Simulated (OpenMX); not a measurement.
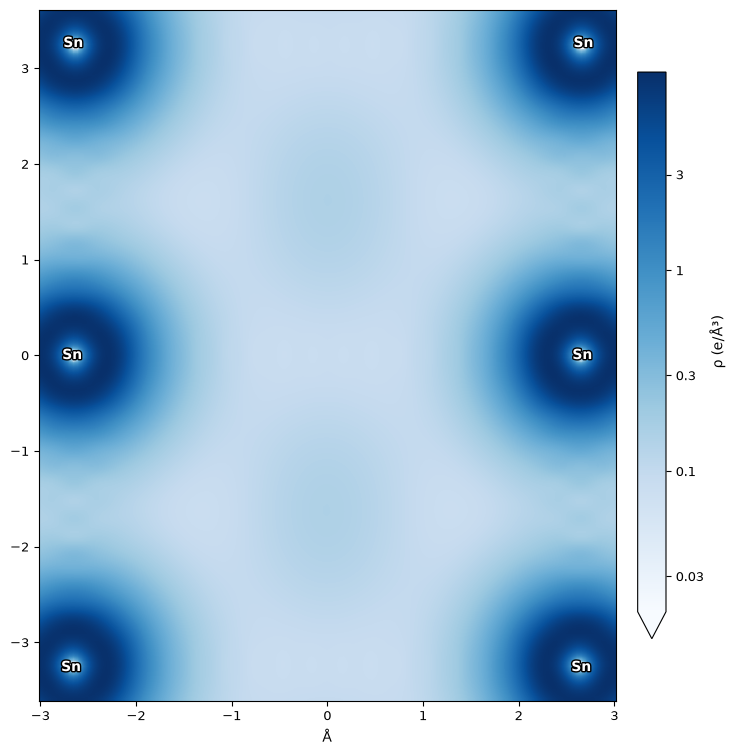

The picture shows: Sn. Valence electron density on the (100) plane of the standardised cell.

Space group P-1; a structure from a database of computed crystals, not necessarily the ambient phase; changed on purpose from its base cell (cell strained at random at fixed volume); computed pressure about −6 GPa in this cell.

These are results of Kohn-Sham DFT of a periodic cell, PBE, OpenMX 2013 PBE set (OpenMX), not measurements.

In a pseudopotential calculation such maps are meaningful between the atoms, not at the nuclei.

Read the bonding off the picture.

Answer. The plane passes through Sn nuclei.
Sn–Sn (3.26 Å): ρ is about 0.17 e/Å³ halfway.
Between the atoms the lowest density in this plane is 0.08 e/Å³.

Time and hardware: a run of the PBE single point behind this took 22 s of wall time on one thread of Arm Neoverse V1. Command: `openmx Sn.dat -nt 1 > Sn.std`. The host was shared with other jobs, which can slow a run.
